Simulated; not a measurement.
# How the atoms sit in Li

Li in the cubic space group Fm3̄m, with a = 4.230 Å. This is the relaxed structure, by LDA.

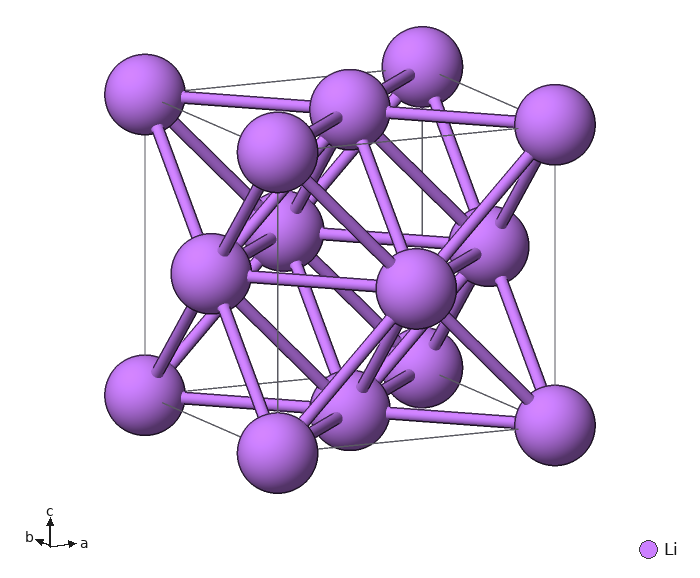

Thin lines mark the conventional cell.

Each Li has twelve Li neighbours, 2.99 Å away, at the corners of a regular cuboctahedron.

With 4 formula units in a cell of 75.7 Å³ the density is 0.61 g/cm³. Li normally takes another structure (Im3̄m).

The underlying crystal structure is not the ambient form of Li, or its cell was measured under non-ambient conditions.

Cost of the run (cell relaxation, LDA, Li, 1 atom, k-mesh 16×16×16, cutoff 420 eV): 2 s of wall time on 4 threads of Arm Neoverse V1, shared host.
